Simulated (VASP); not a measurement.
# PbO: electron bands

Litharge (PbO) (space group P4/nmm, No. 129), with a = 3.999 Å and c = 5.246 Å. These bands were computed with r²SCAN and spin–orbit coupling in VASP (6 × 6 × 4 k-points). Zero is the top of the valence band.

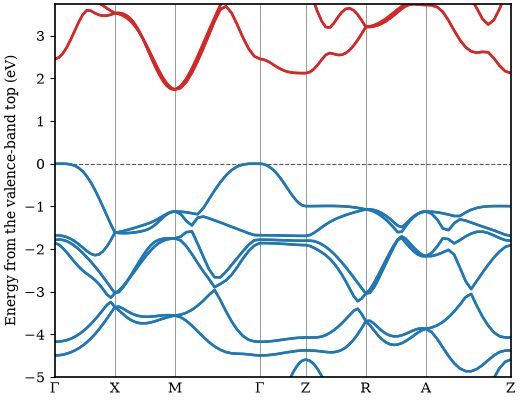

## Read from the plot

1. Where on the path is the highest filled state?
2. Where is the bottom of the conduction band?
3. Is the gap on this path direct, and how large is it?

## Answers

1. At Γ.
2. At M.
3. Indirect, 1.74 eV; the smallest vertical gap is 2.45 eV.

Measured cost: 25 min on 4 MPI ranks of Intel Xeon Platinum 8488C (Sapphire Rapids), shared host (VASP, SCF and bands, r2SCAN, spin-orbit, PbO, 4 atoms, k-mesh 6×6×4, cutoff 520 eV).
